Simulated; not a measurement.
# AlRu (Pm-3m): energy less the reference against strain, fitted and tested on a withheld row

System: AlRu (Pm-3m), 1 Al and 1 Ru in the cell. From the study “AlRu (Pm-3m) under biaxial strain in the (111) plane”.

Method: DFT LDA, scalar-relativistic, plane waves, PAW; PAW set soft_1. Settings shared by all rows: cutoff 420 eV. The runs are without spin polarisation, although the cell has an odd electron count. The PAW files were made for PBE; the program adapts parts of them to the functional of the run, but their partial waves stay those of PBE, an approximation that was not tested in this session. Only the zone centre was solved, so an instability at another wavevector cannot show here.

Stress is positive in compression; energies are extrapolated to zero smearing, and E0 is that at rest; the edges not held and the atoms are relaxed in each cell; all runs use 16×16×16 k points and Methfessel-Paxton smearing of 0.2 eV.

Computed values, one withheld:

```
strain (%)  energy less the reference (meV/atom)
        -4                                 63.61
        -3                                 35.25
        -2                                 15.41
        -1                                  3.79
         0                                  0.00
         1                                  3.65
         2                                 14.35
         3                                 31.66
         4                                     ?
```

Choose a law, fit it, and give the withheld energy less the reference (strain = 4 %).

**Law.** Counted from rest, the energy starts with the square of the strain, and a cubic term holds the first anharmonic part. In symbols, E = c2 x² + c3 x³, x in %, with energy less the reference in meV/atom.

**Fit.** Least squares on 7 rows gives c2 = 3.7156 and c3 = -0.065418.

```
strain (%)  computed     fit  computed − fit
        -4     63.61  63.636          -0.026
        -3     35.25  35.207           0.043
        -2     15.41  15.386           0.024
        -1      3.79   3.781           0.009
         1      3.65   3.650           0.000
         2     14.35  14.339           0.011
         3     31.66  31.674          -0.014
```

The cubic term is negative, so stretching costs less than compression of the same size.

**Prediction.** At strain = 4 % the law predicts 55.263 meV/atom. The computed value is 55.19 meV/atom, 0.073 below the prediction. The row lies beyond the fitted rows, so this is an extrapolation. The miss is 3.2 times the rms residual of the fit, 0.023.

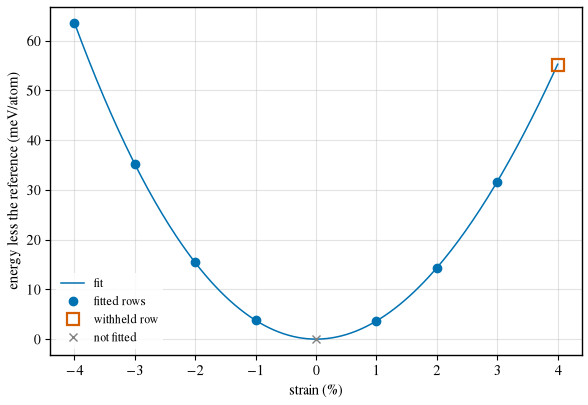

The rows, the fitted law and the withheld row.

Wall times in the study that this comes from, which may hold more runs than are used here (LDA, AlRu, 2 atoms, cutoff 420 eV), all on 4 threads of Arm Neoverse V2, shared host:

| run | k-mesh | runs | wall time |
| --- | --- | --- | --- |
| cell relaxation | 6×6×6 | 1 | 0.85 s |
| cell relaxation | 14×14×14 | 1 | 1.9 s |
| cell relaxation | 16×16×16 | 9 | 2.1 to 10 s each |
| DFPT phonons | 16×16×16 | 9 | 6.9 to 22 s each |

[Logs are printed without paths, hosts, clocks, repeated set-up lines and the standing remarks that a program may print on its own settings, such as how far it seeks lower states.]

[Hosts, paths, dates, database ids (printed as entryN), source tags and the programs' standing remarks are cut or masked in the printed files.]
